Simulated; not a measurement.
# Relaxation around Sc on the Pt site in Rb₂PtC₂

Sc on the Pt site in Rb₂PtC₂, a crystal with space group P3̄m1: charge state −1, in a supercell of 40 atoms. The atoms were relaxed with PBEsol.

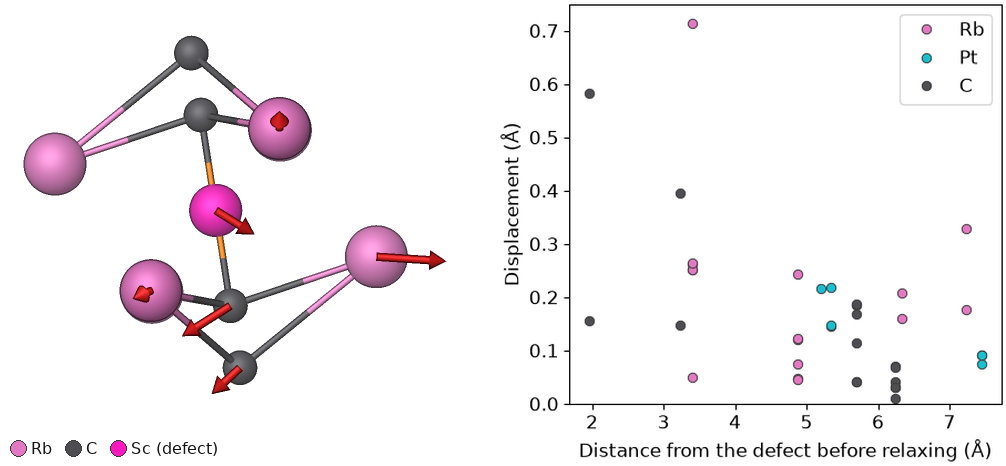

Left: the surroundings of the defect before relaxing, with arrows 2 times as long as the displacements. Right: how far each other atom moves.

The nearest neighbours of the Sc atom are two C. Their distance from it grows from 1.96 to 2.11 Å on average. Most of their motion is sideways. Sc itself leaves the site's centre by 0.47 Å. The largest displacement of another atom is 0.71 Å; beyond 5.2 Å, half the shortest distance between a defect and its periodic image, no atom moves by more than 0.33 Å.

The run (relaxation of atoms, PBEsol, Rb16ScPt7C16, 40 atoms, charge -1, k-mesh 1×1×1, cutoff 420 eV) took 2 min on 4 threads of Arm Neoverse V2, shared host.
